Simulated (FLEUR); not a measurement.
# Magnetic state of CrPdO2 from several starts

Wanted: the moments of CrPdO2 and the energy of each order that was tried.

Calculated with FLEUR MaX-R8.1; PBEsol with U = 3.5 eV on Cr d; all-electron FLAPW, Dirac cores, scalar-relativistic bands.

**What experiment says.**

“Magnetic structure of the conductive triangular-lattice antiferromagnet PdCrO2” (2014, arxiv:1403.2804) reports for PdCrO2, delafossite, by single-crystal neutron diffraction, magnetic refinement (NaCl-flux-grown single crystal, zero field, 2 K): moment (ordered moment per Cr, 120-degree structure models (3) and (4)) 2.2 μB [model-dependent refined moment; no uncertainty given; coplanar and non-coplanar models …].

### 1. Starting point

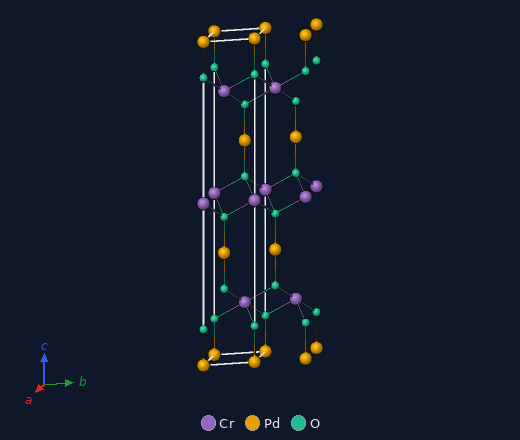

The cell as given, slightly off an axis (chromium purple, palladium orange, oxygen teal). 1×2×1 cells are drawn. This picture shows the conventional cell, with its axes. Some periodic images of atoms are drawn too.

The cell comes from a database of computed structures and need not be the stable phase.

### 2. Run 1 (ferro +)

The parallel start is the test of whether parallel moments hold. A Hubbard U acts on the open shell, since semilocal functionals spread its electrons too much.

inpgen writes inp.xml from crystal.txt; cutoffs, mixing, functional, smearing and local orbitals are then set in the file. The k list default-1 (kpts.xml, not shown) is a Γ-centred 8×8×8 mesh; where the ranks do not divide the number of points, some are split in two of half the weight.

The input, inp.xml:

```
<?xml version="1.0" encoding="UTF-8" standalone="no"?>
<fleurInput fleurInputVersion="0.39">
   <comment>
      CrPdO2
   </comment>
   <calculationSetup>
      <cutoffs Kmax="4.4" Gmax="13.2" GmaxXC="13.2" numbands="0"/>
      <scfLoop itmax="130" minDistance="0.0001" maxIterBroyd="15" imix="Anderson" alpha="0.05" precondParam="0.0" spinf="2.0" sdNocoIR="T"/>
      <coreElectrons ctail="T" frcor="F" kcrel="0" coretail_lmax="0"/>
      <xcFunctional name="PBEs" relativisticCorrections="F"/>
      <magnetism jspins="2"/>
      <soc l_soc="F" theta="0.0" phi="0.0" spav="F"/>
      <expertModes spex="0" secvar="F"/>
      <geometryOptimization l_f="F" forcealpha="1.0" forcemix="BFGS" epsdisp="0.00001" epsforce="0.00001"/>
      <ldaU l_linMix="F" mixParam="0.05" spinf="1.0"/>
   </calculationSetup>
   <cell>
      <bzIntegration valenceElectrons="42.0" mode="hist" fermiSmearingEnergy="0.00293995">
         <kPointListSelection listName="default-1"/>
         <xi:include xmlns:xi="http://www.w3.org/2001/XInclude" href="kpts.xml"> </xi:include>
      </bzIntegration>
      <xi:include xmlns:xi="http://www.w3.org/2001/XInclude" href="sym.xml"> </xi:include>
      <bulkLattice scale="1.0">
         <bravaisMatrix>
            <row-1>    2.7817832282459318     1.6060632955983400    11.3750129740966681</row-1>
            <row-2>   -2.7817832282459318     1.6060632955983400    11.3750129740966681</row-2>
            <row-3>    0.0000000000000000    -3.2121265913667556    11.3750129740777712</row-3>
         </bravaisMatrix>
      </bulkLattice>
   </cell>
   <atomSpecies>
      <species name="Chromium (3.000" element="Cr" atomicNumber="24">
         <mtSphere radius="2.32" gridPoints="767" logIncrement="0.016"/>
         <atomicCutoffs lmax="8" lnonsphr="6"/>
         <electronConfig flipSpins="F">
            <coreConfig>(1s1/2) (2s1/2) (2p1/2) (2p3/2)</coreConfig>
            <valenceConfig>(3s1/2) (3p1/2) (3p3/2) (4s1/2) (3d3/2) (3d5/2)</valenceConfig>
            <stateOccupation state="(4s1/2)" spinUp="0.5" spinDown="0.5"/>
            <stateOccupation state="(3d3/2)" spinUp="1.0" spinDown="1.0"/>
            <stateOccupation state="(3d5/2)" spinUp="3.0" spinDown="0.0"/>
         </electronConfig>
         <energyParameters s="4" p="4" d="3" f="4"/>
         <ldaU l="2" U="3.5" J="0.0" l_amf="F"/>
         <lo type="SCLO" l="0" n="3" eDeriv="0"/>
         <lo type="SCLO" l="1" n="3" eDeriv="0"/>
      </species>
      <species name="Palladium (Pd)" element="Pd" atomicNumber="46">
         <mtSphere radius="2.39" gridPoints="791" logIncrement="0.016"/>
         <atomicCutoffs lmax="8" lnonsphr="6"/>
         <electronConfig flipSpins="F">
            <coreConfig>(1s1/2) (2s1/2) (2p1/2) (2p3/2) (3s1/2) (3p1/2) (3p3/2) (4s1/2) (3d3/2) (3d5/2)</coreConfig>
            <valenceConfig>(4p1/2) (4p3/2) (5s1/2) (4d3/2) (4d5/2)</valenceConfig>
            <stateOccupation state="(5s1/2)" spinUp="0.500000" spinDown="0.500000"/>
            <stateOccupation state="(4d3/2)" spinUp="1.800000" spinDown="1.800000"/>
            <stateOccupation state="(4d5/2)" spinUp="2.700000" spinDown="2.700000"/>
         </electronConfig>
         <energyParameters s="5" p="5" d="4" f="4"/>
         <lo type="SCLO" l="1" n="4" eDeriv="0"/>
      </species>
      <species name="Oxygen (O)" element="O" atomicNumber="8">
         <mtSphere radius="1.31" gridPoints="433" logIncrement="0.024"/>
         <atomicCutoffs lmax="6" lnonsphr="4"/>
         <electronConfig flipSpins="F">
            <coreConfig>(1s1/2)</coreConfig>
            <valenceConfig>(2s1/2) (2p1/2) (2p3/2)</valenceConfig>
            <stateOccupation state="(2p1/2)" spinUp="0.666667" spinDown="0.666667"/>
            <stateOccupation state="(2p3/2)" spinUp="1.333333" spinDown="1.333333"/>
         </electronConfig>
         <energyParameters s="2" p="2" d="3" f="4"/>
      </species>
   </atomSpecies>
   <atomGroups>
      <atomGroup species="Chromium (3.000">
         <relPos label="                   1">1.000/2.000 1.000/2.000 1.000/2.000</relPos>
         <force calculate="T" relaxXYZ="TTT"/>
      </atomGroup>
      <atomGroup species="Palladium (Pd)">
         <relPos label="                   2">.0000000000 .0000000000 .0000000000</relPos>
         <force calculate="T" relaxXYZ="TTT"/>
      </atomGroup>
      <atomGroup species="Oxygen (O)">
         <relPos label="                   3">-.1113259100 -.1113259100 -.1113259100</relPos>
         <relPos label="                   4">.1113259100 .1113259100 .1113259100</relPos>
         <force calculate="T" relaxXYZ="TTT"/>
      </atomGroup>
   </atomGroups>
   <output dos="F" band="F" slice="F">
      <bandDOS minEnergy="-.5*Htr" maxEnergy="0.5*Htr" sigma="0.015" storeEVData="T"/>
      <plotting iplot="0" polar="F">
         <plot TwoD="T" vec1="  1.0  0.0  0.0" vec2="  0.0  1.0  0.0" vec3="  0.0  0.0  1.0" zero="  0.0  0.0  0.0" file="plot"/>
      </plotting>
      <moessbauerParams electricFieldGradient="F" isomerShift="F" coreHyperfine="F" valenceHyperfine="F"/>
   </output>
</fleurInput>
```

The input, crystal.txt:

```
CrPdO2
&input film=F cartesian=F /
1.47205629008  0.84989209531  6.01939763970
-1.47205629008  0.84989209531  6.01939763970
0.00000000000  -1.69978419071  6.01939763969
1.8897261246
1.0 1.0 1.0

4
24 0.50000000000  0.50000000000  0.50000000000 : 3.000
46 0.00000000000  0.00000000000  0.00000000000
8 0.88867409000  0.88867409000  0.88867409000
8 0.11132591000  0.11132591000  0.11132591000

&kpt div1=8 div2=8 div3=8 gamma=T /
```

The run is started by

```
$ OMP_NUM_THREADS=1 inpgen -f crystal.txt > inpgen.log  # inp.xml is then edited as shown
$ OMP_NUM_THREADS=1 mpirun -n 4 fleur_MPI > fleur.log
```

Log:

```text
Welcome to FLEUR        (www.flapw.de)
      MaX-Release 8.1          (www.max-centre.eu)

 ========== k-point set info ==========
 Selected k-point list: default-1
 k-point list type: mesh
 0 x 0 x 0
 Number of k points: 68

 ------------Calculation Setup---------------------------
 Number of MPI-tasks      :            4
 Number of PE/node        :            4
 Number of OMP-threads    :            1
 k-points in parallel     :            4
 pe's per k-point         :            1
 No of k-point loops      :           17
 Eigenvalue solver        :       lapack
 Number of basis functions:          472
 Approximate size of matrices (H+S) per k-point:         0.003 GB
 --------------------------------------------------------
 no density matrix found ... skipping LDA+U
 Reset of history
 Iteration:     1   Distance:      41.54733825 me/bohr^3
 Iteration:     2   Distance:      33.03569676 me/bohr^3
 Iteration:     3   Distance:      28.41406537 me/bohr^3
 Iteration:     4   Distance:      15.09125955 me/bohr^3
 Iteration:     5   Distance:      21.90132641 me/bohr^3
 Iteration:     6   Distance:       3.01113866 me/bohr^3
 Iteration:     7   Distance:       2.57577289 me/bohr^3
 Iteration:     8   Distance:       2.50807220 me/bohr^3
 Iteration:     9   Distance:       1.23229760 me/bohr^3
 Iteration:    10   Distance:       0.83347981 me/bohr^3
 Iteration:    11   Distance:       0.77753295 me/bohr^3
 Iteration:    12   Distance:       0.15619619 me/bohr^3
 Iteration:    13   Distance:       0.14184057 me/bohr^3
 Iteration:    14   Distance:       0.05273065 me/bohr^3
 Iteration:    15   Distance:       0.05033346 me/bohr^3
 Iteration:    16   Distance:       0.01815053 me/bohr^3
 Iteration:    17   Distance:       0.01487854 me/bohr^3
 Iteration:    18   Distance:       0.00762088 me/bohr^3
 Iteration:    19   Distance:       0.00495901 me/bohr^3
 Iteration:    20   Distance:       0.00325867 me/bohr^3
 Iteration:    21   Distance:       0.00251823 me/bohr^3
 Iteration:    22   Distance:       0.00144533 me/bohr^3
 Iteration:    23   Distance:       0.00024386 me/bohr^3
 Iteration:    24   Distance:       0.00008878 me/bohr^3

 ********************************************************************
 Run finished successfully
 Stop message:
   all done
 ********************************************************************

--- out.xml (last complete iteration) ---
<iteration numberForCurrentRun="   24" overallNumber="   24">
         [... left out ...]
         <bandgap value="0.0019480089" units="eV"/>
         <sumValenceSingleParticleEnergies value="-18.1004625334" units="Htr"/>
         <FermiEnergy value="0.3155670262" units="Htr"/>
         <valenceDensity>
            <mtCharges spin="1">
               <mtCharge atomType="1" total="7.8294637" s="1.1515402" p="3.2048250" d="3.3834431" f="0.0655880"/>
               <mtCharge atomType="2" total="7.2389344" s="0.1460219" p="3.1009365" d="3.9560887" f="0.0260611"/>
               <mtCharge atomType="3" total="2.0649969" s="0.6388926" p="1.4211245" d="0.0043680" f="0.0005237"/>
            </mtCharges>
            <mtCharges spin="2">
               <mtCharge atomType="1" total="4.9593793" s="1.1279741" p="3.1854095" d="0.5586935" f="0.0623283"/>
               <mtCharge atomType="2" total="7.2524044" s="0.1419489" p="3.0993135" d="3.9761442" f="0.0253108"/>
               <mtCharge atomType="3" total="2.0889339" s="0.6416012" p="1.4446431" d="0.0023933" f="0.0002488"/>
            </mtCharges>
            <spinDependentCharge spin="1" total="22.4640822" interstitial="3.2656903" mtSpheres="19.1983919"/>
            <spinDependentCharge spin="2" total="19.5359178" interstitial="3.1462664" mtSpheres="16.3896514"/>
            <totalCharge value="42.0000000000"/>
         </valenceDensity>
         [... left out ...]
         <allElectronCharges>
            <spinDependentCharge spin="1" total="44.4640822" interstitial="3.2666419" mtSpheres="41.1974403"/>
            <spinDependentCharge spin="2" total="41.5359178" interstitial="3.1472173" mtSpheres="38.3887005"/>
            <totalCharge value="85.9999999826"/>
         </allElectronCharges>
         <magneticMomentsInMTSpheres units="muBohr">
            <globalMagMoment atomType="1" vec="0.00000   0.00000   2.87008"/>
            <localMagMoment atomType="1" vec="0.00000   0.00000   2.87008"/>
            <globalMagMoment atomType="2" vec="0.00000   0.00000  -0.01347"/>
            <localMagMoment atomType="2" vec="0.00000   0.00000  -0.01347"/>
            <globalMagMoment atomType="3" vec="0.00000   0.00000  -0.02394"/>
            <localMagMoment atomType="3" vec="0.00000   0.00000  -0.02394"/>
         </magneticMomentsInMTSpheres>
         <moessbauerParams unitsHFF="kG" unitsIS="e/bohr^3" unitsEFG="Htr/bohr^2">
         </moessbauerParams>
         <totalEnergy value="    -6244.4216046105" units="Htr">
            <sumOfEigenvalues value="    -3697.6444899676">
               <coreElectrons value="-3679.5440274342"/>
               <valenceElectrons value="-18.1004625334"/>
            </sumOfEigenvalues>
            <densityCoulombPotentialIntegral value="-9906.5542369226"/>
            <densityEffectivePotentialIntegral value="-10176.8754887183"/>
            <chargeDenXCDenIntegral value="-206.0450941244"/>
            <FockExchangeEnergyValence value="0.0000000000"/>
            <FockExchangeEnergyCore value="0.0000000000"/>
            <atomTypeDependentContributions atomType="1">
               <electronNucleiInteractionDifferentMTs value="1249.4599984669"/>
               <MadelungTerm value="-9.3730755673"/>
            </atomTypeDependentContributions>
            <atomTypeDependentContributions atomType="2">
               <electronNucleiInteractionDifferentMTs value="6101.2367894967"/>
               <MadelungTerm value="-22.1795979915"/>
            </atomTypeDependentContributions>
            <atomTypeDependentContributions atomType="3">
               <electronNucleiInteractionDifferentMTs value="170.2943183844"/>
               <MadelungTerm value="-11.9692580515"/>
            </atomTypeDependentContributions>
            <dftUCorrection value="-0.1826471828"/>
            <tkbTimesEntropy value="0.0008845832"/>
            <freeEnergy value="-6244.4224891937"/>
            <extrapolationTo0K value="-6244.4220469021"/>
         </totalEnergy>
         <ldaUDensityMatrix>
            <densityMatrixFor spin="1" atomType="1" uIndex="1" l="2" U="3.50000000" J="0.00000000">
               (+0.70851,+0.00000) (+0.00000,+0.00000) (+0.00000,+0.00000) (+0.00000,-0.29356) (+0.00000,+0.00000)
               (+0.00000,+0.00000) (+0.52051,+0.00000) (+0.00000,+0.00000) (+0.00000,+0.00000) (+0.00000,+0.29356)
               (+0.00000,+0.00000) (+0.00000,+0.00000) (+0.92542,+0.00000) (+0.00000,+0.00000) (+0.00000,+0.00000)
               (+0.00000,+0.29356) (+0.00000,+0.00000) (+0.00000,+0.00000) (+0.52051,+0.00000) (+0.00000,+0.00000)
               (+0.00000,+0.00000) (+0.00000,-0.29356) (+0.00000,+0.00000) (+0.00000,+0.00000) (+0.70851,+0.00000)
            </densityMatrixFor>
            <densityMatrixFor spin="2" atomType="1" uIndex="1" l="2" U="3.50000000" J="0.00000000">
               (+0.11336,+0.00000) (+0.00000,+0.00000) (+0.00000,+0.00000) (+0.00000,+0.07625) (+0.00000,+0.00000)
               (+0.00000,+0.00000) (+0.14588,+0.00000) (+0.00000,+0.00000) (+0.00000,+0.00000) (+0.00000,-0.07625)
               (+0.00000,+0.00000) (+0.00000,+0.00000) (+0.04021,+0.00000) (+0.00000,+0.00000) (+0.00000,+0.00000)
               (+0.00000,-0.07625) (+0.00000,+0.00000) (+0.00000,+0.00000) (+0.14588,+0.00000) (+0.00000,+0.00000)
               (+0.00000,+0.00000) (+0.00000,+0.07625) (+0.00000,+0.00000) (+0.00000,+0.00000) (+0.11336,+0.00000)
            </densityMatrixFor>
         </ldaUDensityMatrix>
         <ldaUDensityMatrixConvergence>
            <distance spin="1" distance="0.000004"/>
            <distance spin="2" distance="0.000003"/>
         </ldaUDensityMatrixConvergence>
         <densityConvergence units="me/bohr^3">
            <chargeDensity spin="1" distance="0.0000517794"/>
            <chargeDensity spin="2" distance="0.0000658438"/>
            <overallChargeDensity distance="0.0000887828"/>
            <spinDensity distance="0.0000784260"/>
         </densityConvergence>
      </iteration>
```

It took 75 s on 4 MPI ranks of Intel Xeon Platinum 8488C (Sapphire Rapids), shared host; peak memory 0.32 GiB.

Spin moment in the muffin-tin sphere by atom:

```
atom  spin moment in the muffin-tin sphere (μB)
 Cr1                                       2.87
 Pd2                                      -0.01
  O3                                      -0.02
  O4                                      -0.02
```

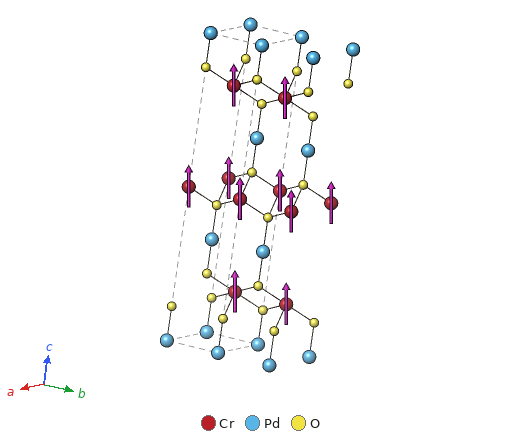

Spin moment in the muffin-tin sphere as arrows, the longest 2.87 μB. Up and down stand for the sign. Arrows give size and sign along the axis of quantisation, drawn up and down the page. 1×2×1 conventional cells are drawn. Some periodic images of atoms are drawn too.

Numbers from this step:

```
free energy                                                       : -169919.3922 eV
program's band gap on this mesh (in a metal only a level spacing) : 0.001948 eV
magnetization                                                     : 2.928 μB
final state                                                       : ferromagnetic
```

After 24 cycles the largest moment stands at 2.87 μB.

[end of part 1 of 3]

[Logs and program files are shortened in this print: banners, set-up blocks, solver, clock and traceback lines can be left out without a mark of their own.]

[Logs are printed without paths, hosts, clocks, repeated set-up lines and the standing remarks that a program may print on its own settings, such as how far it seeks lower states.]

[Hosts, paths, dates, database ids (printed as entryN), source tags and the programs' standing remarks are cut or masked in the printed files.]

[Where a cell is said to come from a database of computed structures, the database is the Materials Project.]
